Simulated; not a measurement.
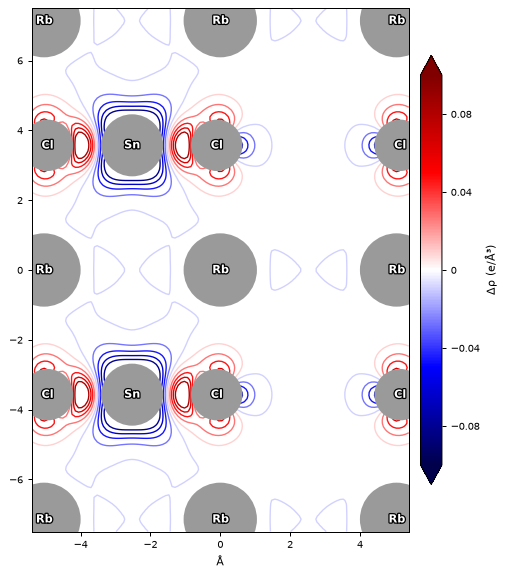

The picture shows: Rb$_{2}$SnCl$_{6}$. Density of the crystal less the sum of free-atom densities: a map on the (101) plane of the conventional cell, with grey discs over the atomic cores. Cores are masked to 1.0 Å (Rb), 0.9 Å (Sn) and 0.7 Å (Cl).

Space group Fm-3m; not relaxed (largest force 0.5 eV/Å); the calculation finds a residual pressure of about 3 GPa at this fixed cell.

Theory: DFT PBE, scalar-relativistic, plane waves, PAW.

Core electrons are frozen (PAW), so the fields are smoothed inside the atomic spheres.

```cif
data_structure
_symmetry_space_group_name_H-M 'P 1'
_symmetry_Int_Tables_number 1
_cell_length_a 10.0990
_cell_length_b 10.0990
_cell_length_c 10.0990
_cell_angle_alpha 90.000
_cell_angle_beta 90.000
_cell_angle_gamma 90.000
_cell_volume 1030.00
loop_
_atom_site_label
_atom_site_type_symbol
_atom_site_fract_x
_atom_site_fract_y
_atom_site_fract_z
_atom_site_occupancy
Rb1 Rb 0.25000 0.25000 0.25000 1
Rb2 Rb 0.75000 0.75000 0.25000 1
Rb3 Rb 0.75000 0.25000 0.75000 1
Rb4 Rb 0.25000 0.75000 0.75000 1
Rb5 Rb 0.75000 0.25000 0.25000 1
Rb6 Rb 0.25000 0.75000 0.25000 1
Rb7 Rb 0.25000 0.25000 0.75000 1
Rb8 Rb 0.75000 0.75000 0.75000 1
Sn1 Sn 0.00000 0.00000 0.00000 1
Sn2 Sn 0.50000 0.50000 0.00000 1
Sn3 Sn 0.50000 0.00000 0.50000 1
Sn4 Sn 0.00000 0.50000 0.50000 1
Cl1 Cl 0.24000 0.00000 0.00000 1
Cl2 Cl 0.74000 0.50000 0.00000 1
Cl3 Cl 0.74000 0.00000 0.50000 1
Cl4 Cl 0.24000 0.50000 0.50000 1
Cl5 Cl 0.00000 0.24000 0.00000 1
Cl6 Cl 0.50000 0.74000 0.00000 1
Cl7 Cl 0.50000 0.24000 0.50000 1
Cl8 Cl 0.00000 0.74000 0.50000 1
Cl9 Cl 0.76000 0.00000 0.00000 1
Cl10 Cl 0.26000 0.50000 0.00000 1
Cl11 Cl 0.26000 0.00000 0.50000 1
Cl12 Cl 0.76000 0.50000 0.50000 1
Cl13 Cl 0.50000 0.26000 0.00000 1
Cl14 Cl 0.00000 0.76000 0.00000 1
Cl15 Cl 0.00000 0.26000 0.50000 1
Cl16 Cl 0.50000 0.76000 0.50000 1
Cl17 Cl 0.00000 0.00000 0.24000 1
Cl18 Cl 0.50000 0.50000 0.24000 1
Cl19 Cl 0.50000 0.00000 0.74000 1
Cl20 Cl 0.00000 0.50000 0.74000 1
Cl21 Cl 0.50000 0.00000 0.26000 1
Cl22 Cl 0.00000 0.50000 0.26000 1
Cl23 Cl 0.00000 0.00000 0.76000 1
Cl24 Cl 0.50000 0.50000 0.76000 1
```

**Read the map: where is density gained and where lost?**

Cl–Sn (2.42 Å): Δρ is +0.07 e/Å³ at the midpoint. Cl–Rb (3.57 Å): Δρ is about zero at the midpoint, so little or no bond charge builds up halfway. Over the whole cell, outside the masked cores, the largest gain, 0.12 e/Å³, lies 1.0 Å from a chlorine nucleus and 1.5 Å from a tin one, and the largest loss lies at the edge of the masked core of Sn. In all about 0.19 e an atom is rearranged against the free atoms. Bader charges: Rb +0.88, Sn +2.02 and Cl −0.63 e.

**Metal or insulator at this level?**

It is gapped, with a Kohn–Sham gap of 2.7 eV on the k-point mesh.

Cost of the run: 60 s on 1 thread of Arm Neoverse V1, with other jobs on the host, peak memory 0.51 GiB.
